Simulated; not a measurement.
Run report: WS2, single-point calculation

- system: WS2 (P2₁, 6 atoms in the cell)
- method: DFT LDA+D3(BJ), scalar-relativistic, plane waves, PAW, PAW set soft_1, no spin polarisation

The structure derives from a Materials Project entry. Figures and captions count atoms from 1; the log counts them from 0 in places.

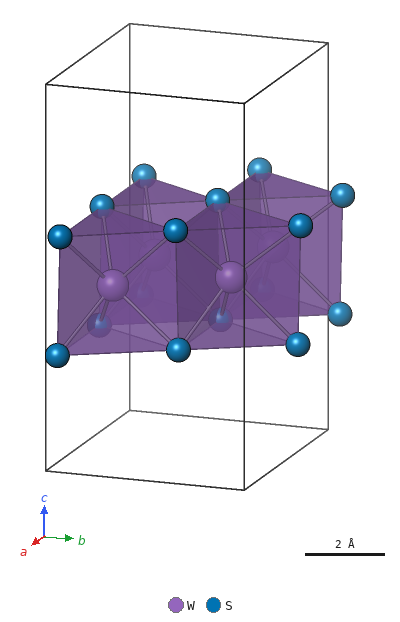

The structure (polyhedral view of the 2 × 1 repeat of the cell, with the vacuum cut short, seen slightly off an axis; polyhedra are completed across the faces of the cell). An atom can appear more than once, as a periodic image.

The input:
```yaml
crystal:
  lattice:
    - [3.098772652, 0.0, 0.0]
    - [0.0, 5.3672316744, 0.0]
    - [0.0, 0.0, 16.942628177]
  atoms:
    - { symbol: W, position: [-0.0242031309, 0.3333333333, -0.0031400087] }
    - { symbol: W, position: [0.5242031309, 0.8333333333, 0.0031400087] }
    - { symbol: S, position: [0.4772546103, 0.1596293281, 0.9062609272] }
    - { symbol: S, position: [0.0227453897, 0.6737040053, 0.9088830822] }
    - { symbol: S, position: [0.4772546103, 0.1737040053, 0.0911169178] }
    - { symbol: S, position: [0.0227453897, 0.6596293281, 0.0937390728] }
basis:
  ecutwfc: 420
kpoints:
  mp_grid: { grid: [10, 6, 2] }
hamiltonian:
  xc: lda
  pseudopotentials: { kind: paw, paw: { folder: soft_1 } }
  dispersion: d3bj
scf:
  occupations: { method: gaussian, width: 0.05 }
output:
  forces: true
  stress: true
  eigenvalues: true
  write_density: true
  write_potential: true
  elf: true
  volumetric_format: npy
```

Run on 2 threads of Arm Neoverse N1, 98 GiB of memory available, shared host.

Launch command:
```bash
dft run input.yaml --threads 2 --pin off --max-ram 4096MiB --backend cpu --events-out ev --progress --plain --runs-dir out
```

Output:
```
Warning: [file] the record states the generating functional pbe (its physics header spells it `PBE`), which answers neither for hamiltonian.xc's functional nor for the lda family's — results may be inconsistent (PPs are generated against a specific XC)
Warning: [file] the record states the generating functional pbe (its physics header spells it `PBE`), which answers neither for hamiltonian.xc's functional nor for the lda family's — results may be inconsistent (PPs are generated against a specific XC)
Warning: the engine holds no damping parameters fitted to this dispersion correction and functional, so the run takes those fitted to pbe (hamiltonian.dispersion, under Limitations)
Engine: dft, aarch64-unknown-linux-gnu
Pseudopotentials: kind: paw
Pseudopotential: W, paw, valence charge 14, recommended cutoff 420 eV (normal), [file]
Pseudopotential: S, paw, valence charge 6, recommended cutoff 420 eV (normal), [file]
Functional definition: SPW92
  exchange = slater_x
  correlation = pw_c
Crystal: 6 atoms, lattice volume = 281.787 Å³
Basis set: ecut = 420 eV, 5487 PW (Γ)
Bands: 32, of which v1, the nominal top of the filled ones, is band 26 counted from 1 (25 counted from 0)
Symmetry: 2 space group operations
Space group: P21 (ITA 4), of the structure as read, at distance tolerance 6.6e-5 Å
k-points: 48 of 120 (time reversal used)
Non-local potential: W, projectors of the file, l = 0: 3, l = 1: 2, l = 2: 2, l = 3: 1
Non-local potential: S, projectors of the file, l = 0: 2, l = 1: 2, l = 2: 1
PAW form: soft (Blöchl's): semilocal exchange-correlation on the pseudo side does not see the compensation charge
PAW frozen core: W, regenerated for the run's functional, and the local potential with it (the file was generated under x = pbe(κ = 0.804, μ = 0.2195149727645171), c = pbe(β = 0.06672455060314922))
PAW frozen core: S, regenerated for the run's functional, and the local potential with it (the file was generated under x = pbe(κ = 0.804, μ = 0.2195149727645171), c = pbe(β = 0.06672455060314922))
PAW one-centre angular grid: W, 590 points (default); XC on 64 Gauss nodes
PAW one-centre angular grid: S, 110 points (default); XC on 64 Gauss nodes
Initial density: superposition of atomic densities (neutral atoms: chi_scale 0, normalization atom)
Initial wavefunctions: pseudopotential atomic-orbital guess
Functional: x = slater, c = lda
SCF iter   1: F=—  HF=-23747.603400 eV  |F-HF|=—  |Δ(HF+E_count)|=         —  Δρ=2.70e-2  dr2=2.74e0  ethr=3.10e-3  ⟨swp⟩=11.8  Hψ=10009  notcnv=0
preconditioner: auto → Resta (q_TF=auto, 2.059 Å⁻¹)  ε∞=3.3  [insulator: Δε(μ)=1.968 eV  Ē_g=8.792 eV  σ=0.050 eV  W_gap=1.00  n_scr=30 (ndim 8)  ℏωp=13.3 eV  f_vac=0.598  D(μ)=0.00/eV (n_scr^D=0)  ε∞_Penn≈3.3  vacuum switching on, ρ_ref=5.6e-3 e/Å³]
SCF iter   2: F=—  HF=-23746.772485 eV  |F-HF|=—  |Δ(HF+E_count)|=   8.31e-1  Δρ=1.17e-2  dr2=4.66e-1  ethr=3.10e-3  ⟨swp⟩=2.5  Hψ=2802  notcnv=0  defer=80
SCF iter   3: F=—  HF=-23746.646067 eV  |F-HF|=—  |Δ(HF+E_count)|=   1.26e-1  Δρ=4.13e-3  dr2=9.26e-2  ethr=8.96e-4  ⟨swp⟩=3.9  Hψ=3332  notcnv=0  defer=80
SCF iter   4: F=—  HF=-23746.633436 eV  |F-HF|=—  |Δ(HF+E_count)|=   1.26e-2  Δρ=1.73e-3  dr2=1.51e-2  ethr=1.78e-4  ⟨swp⟩=3.1  Hψ=2460  notcnv=0  defer=80
SCF iter   5: F=—  HF=-23746.631762 eV  |F-HF|=—  |Δ(HF+E_count)|=   1.67e-3  Δρ=5.76e-4  dr2=2.08e-3  ethr=2.90e-5  ⟨swp⟩=2.4  Hψ=2333  notcnv=0  defer=74
SCF iter   6: F=—  HF=-23746.631662 eV  |F-HF|=—  |Δ(HF+E_count)|=   1.00e-4  Δρ=7.50e-5  dr2=3.64e-5  ethr=3.99e-6  ⟨swp⟩=2.0  Hψ=2113  notcnv=0  defer=74
SCF iter   7: F=—  HF=-23746.631715 eV  |F-HF|=—  |Δ(HF+E_count)|=   5.23e-5  Δρ=2.84e-5  dr2=3.42e-6  ethr=6.99e-8  ⟨swp⟩=2.8  Hψ=3064  notcnv=0  defer=74
SCF iter   8: F=—  HF=-23746.631715 eV  |F-HF|=—  |Δ(HF+E_count)|=   2.62e-7  Δρ=1.24e-5  dr2=8.35e-7  ethr=6.57e-9  ⟨swp⟩=2.5  Hψ=2745  notcnv=0  defer=74
SCF iter   9: F=-23746.631715 eV  HF=-23746.631715 eV  |F-HF|=9.37e-9  |Δ(HF+E_count)|=   1.57e-7  Δρ=2.91e-6  dr2=2.43e-8  ethr=1.92e-10  ⟨swp⟩=19.5  Hψ=15401  notcnv=0
SCF 1 converged in 9 iterations: F = -23746.631715 eV  dr2 = 2.43e-8
  greatest PAW one-centre occupation: 0.999 electrons in one spin orbital (limit 2), on the W atom at site 1 (counted from 0), in its partial waves of l = 0
WARN: The output density's exchange-correlation potential varies sharply where the density is thin. Do not read a vacuum level from v_tot or v_xc, or from such a field of the output density. On a cell that repeats whose density bears no net charge and no dipole along the vacuum's axis use v_es (v_loc + v_h of the components); under efield.dipole_correction with no amplitude use v_es + v_field, which holds any external_charges[].barrier, or the levels of the report's work_function block, which leave it out; under a non-zero efield.amplitude the vacuum is tilted and has no level; on a cell that repeats and bears such a dipole with no correction it is tilted too, and efield.dipole_correction with no amplitude gives each side of its ramp a level where efield: is served; in a cell that repeats whose density bears a net charge (total_charge, or a fill off its count) it is curved and has none; of a slab under crystal.periodic whose density bears no net charge use v_es, which has a level on each side, short of where the two are joined; of another it falls or rises all the way out and has none; of a slab beside external_charges read slab_vacuum_level instead, which it has where they leave it neutral. The grid or the basis barely resolves most such structure, and the values can differ between equally converged runs; as a rule a tighter scf.convergence.dr2_threshold does not remove it. Where the density itself ripples (under the LDA too) a higher basis.ecutwfc lessens it. The files hold the spikes' plane waves up to the density's cutoff. Files: v_tot_of_output_density and the like, and their columns of v_z.tsv (output.write_potential); v_xc_of_output_density and the like, and their columns of v_comp_z.tsv (output.write_potential_components). Measured: with its Gaussian average of σ = 0.25 Å subtracted twice, the exchange-correlation potential is over 0.1 eV at 90 of the grid points where the equally averaged density (valence and model cores) is under 1e-3 e/Å³, and 0.180 eV at the most among them, at an averaged density of 1.5e-5 e/Å³. The input density's (outcome.potential() and, of a run that writes arrays, v_tot and v_xc) is over 0.1 eV, so measured, at 90 points of its own thin density, 0.180 eV at the most. See output.write_potential in the manual, Limitations
SCF converged after 9 iterations
Free energy (F): -23746.631715 eV
Harris-Foulkes:  -23746.631715 eV  (|F-HF|=9.37e-9)
Internal energy: -23746.631715 eV  (E = F + TS)
E sigma→0 (E₀):  -23746.631715 eV
Fermi energy:    1.311203 eV
--- Per-component energies (eV) ---
  E_band       = -928.786058
  E_kinetic    = 1278.806615
  E_local      = -25851.005150  (includes V_loc(G=0)·N_el)
  E_nonlocal   = 104.066072
  E_hartree    = 12357.611917
  E_xc         = -888.261527
  E_vxc        = -799.617643  (∫ρ·V_xc dr)
  E_paw        = -18957.082988  (= ΣΔE_a)
  E_vpaw       = -376.241842  (= ΣTr[D̂ρ^β])
  E_aug_tail   = 0.000297  (compensation charges beyond the density's cutoff)
  E_ewald      = 8210.000032
  E_disp       = -1.946272  (pairwise vdW)
  E_core_change = 1.179289  (= ΣΔE_core)
  E_smearing   = -0.000000  (= −TS)
  E_closure    = 0.000000  (closes the sum)
  Σ components = -23746.631715   (vs F -23746.631715, Δ=0.00e0)
--- Forces (eV/Å), atoms counted from 1 ---
  atom   1  W      0.91052833     0.01512259     0.76447163
  atom   2  W     -0.91052833     0.01512259    -0.76447163
  atom   3  S      0.15579983     0.09413321     0.09158287
  atom   4  S     -0.14792780    -0.10926614    -0.01425976
  atom   5  S      0.14792780    -0.10926614     0.01425976
  atom   6  S     -0.15579983     0.09413321    -0.09158287
  max |Σ_I F_I| component: 2.07e-5 eV/Å
--- Stress (GPa, compression-positive) ---
       -0.073238      -0.000000      -0.076774
       -0.000000       0.225683       0.000000
       -0.076774       0.000000      -0.201507
  P = ⅓ Tr σ = -0.0164 GPa (-0.164 kbar)
--- Band table (eV; the first three rows and the last of 48) ---
  k-point 0: bands = ["-73.4121", "-73.3863", "-37.9304", "-37.7360", "-37.6507", "-37.5897", "-37.4833", "-37.4669", "-14.6721", "-12.9329", "-12.2141", "-12.0490", "-6.4107", "-6.2792", "-5.0508", "-4.1917", "-3.0466", "-2.5089", "-2.4078", "-1.9480", "-1.8492", "-1.1687", "-1.1099", "-0.6748", "-0.5310", "0.1393", "3.1820", "3.4725", "3.4756", "3.5983", "3.7897", "3.9294"]
  k-point 1: bands = ["-73.4121", "-73.3863", "-37.9304", "-37.7360", "-37.6507", "-37.5897", "-37.4833", "-37.4669", "-14.6721", "-12.9329", "-12.2141", "-12.0490", "-6.4107", "-6.2793", "-5.0508", "-4.1917", "-3.0467", "-2.5089", "-2.4078", "-1.9480", "-1.8492", "-1.1687", "-1.1100", "-0.6748", "-0.5310", "0.1393", "3.1820", "3.4725", "3.4756", "3.5982", "3.7897", "3.9293"]
  k-point 2: bands = ["-73.4104", "-73.3881", "-37.9014", "-37.7301", "-37.6567", "-37.5870", "-37.4944", "-37.4896", "-14.5433", "-12.8917", "-12.4321", "-12.1208", "-6.1744", "-6.1263", "-4.8700", "-4.1593", "-2.9654", "-2.8111", "-2.3042", "-2.2683", "-1.8006", "-1.3553", "-0.9737", "-0.7549", "-0.7291", "0.1134", "2.9829", "3.3443", "3.4413", "3.4751", "3.6175", "3.7808"]
  k-point 47: bands = ["-73.3868", "-73.3868", "-37.9298", "-37.9298", "-37.6508", "-37.6508", "-37.5816", "-37.5816", "-12.2327", "-12.2327", "-12.0655", "-12.0655", "-6.3953", "-6.3953", "-5.0624", "-5.0624", "-4.1941", "-4.1941", "-3.0824", "-3.0824", "-1.8491", "-1.8491", "-0.7406", "-0.7406", "-0.5106", "-0.5106", "3.5537", "3.5537", "3.8444", "3.8444", "4.4755", "4.4755"]
```

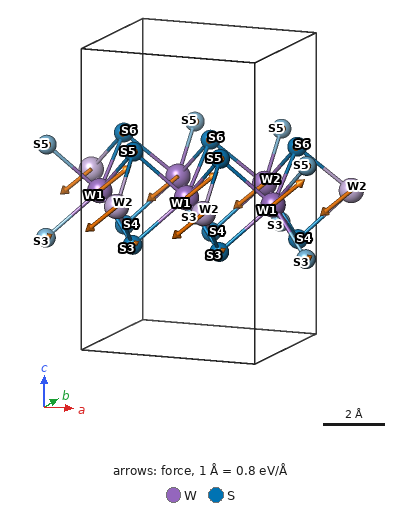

Forces on the atoms as orange arrows (ball-and-stick view of the 2 × 1 repeat of the cell, with the vacuum cut short, seen slightly off an axis; neighbours outside the cell are drawn fainter; atoms are numbered from 1 in the order of the input). The largest act on W1, W2 (1.19 eV/Å). The geometry is not a stationary point of this energy.

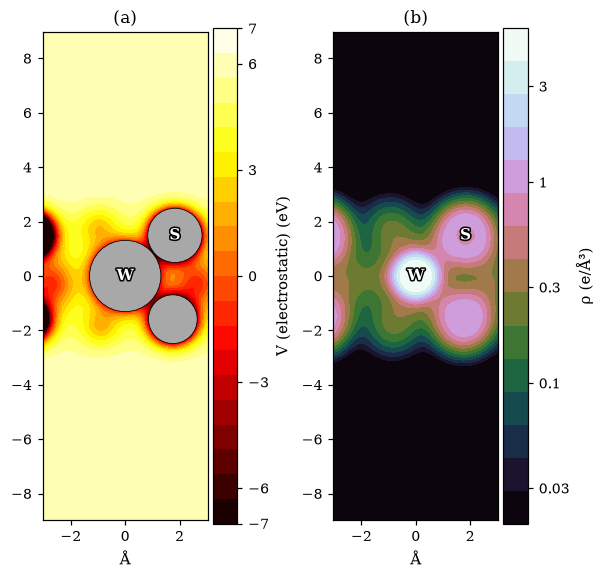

(a) electrostatic potential (local pseudopotential plus Hartree) felt by an electron; (b) valence charge density (pseudo) on the (101) plane of the conventional cell. Grey discs, where drawn, cover atomic cores. Atoms in the plane: W and S. W–S (2.36 Å): ρ at the midpoint is about 0.68 e/Å³. The density dies away to nearly zero in the voids. Outside the cores the potential energy rises away from the atoms and is highest about 5.5 Å from the nearest atoms; outside the discs it spans about 13 eV, and its zero is arbitrary. The fields are those of the smooth PAW valence density.

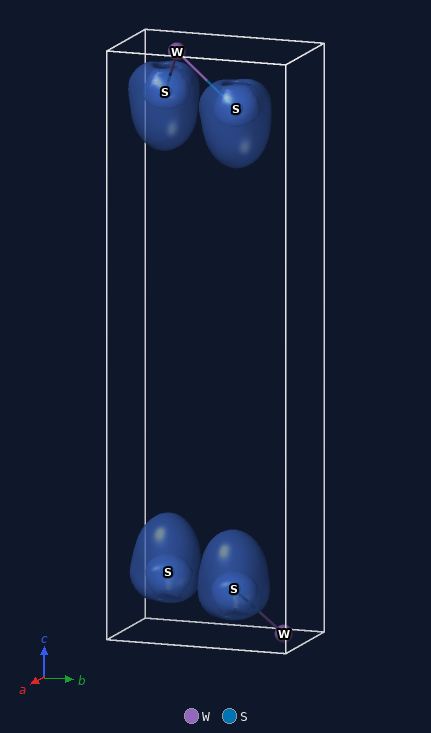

Isosurface of the ELF at 0.75 (blue), seen slightly off an axis. Only the valence region is drawn (cores and ρ < 0.01 e/Å³ removed). Sticks mark near contacts. The outline is the cell set on symmetry axes. Profiles from the grid: W–S (2.36 Å): the ELF is about 0.50 at the midpoint. W–S (2.40 Å): the ELF is about 0.45 at the midpoint.

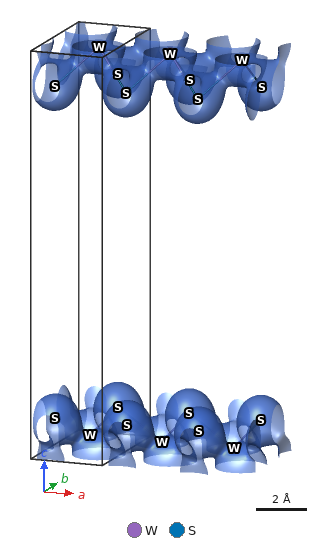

Isosurface of the valence pseudo-density at 0.5 e/Å³ (blue), seen slightly off an axis. Sticks mark near contacts. The outline is the cell set on symmetry axes. At this value the density is joined into sheets; it holds about 70 % of the electrons treated as valence (semicore included). On the grid the lowest density along these lines, outside the cores, is 0.68 e/Å³ (W–S, 2.36 Å) and 0.63 e/Å³ (W–S, 2.40 Å).

Key numbers:

- outcome: converged
- space group (tolerance 0.01 Å): P2₁ (4)
- electrons treated: 52
- free energy: −23746.6317 eV
- Fermi energy: 1.311 eV
- gap on the k-point mesh: 1.91 eV
- pressure: −0.02 GPa
- largest force (length of the vector): 1.189 eV/Å
- wall time: 49 s (CPU time 95 s)
- peak memory: 0.6 GiB

Notes on the run: the PAW datasets were made with another functional; the exchange-correlation potential is rough where the density is thin; the dispersion correction has no parameters fitted for this combination and takes those fitted for PBE. Spin–orbit coupling is left out, which matters for W.
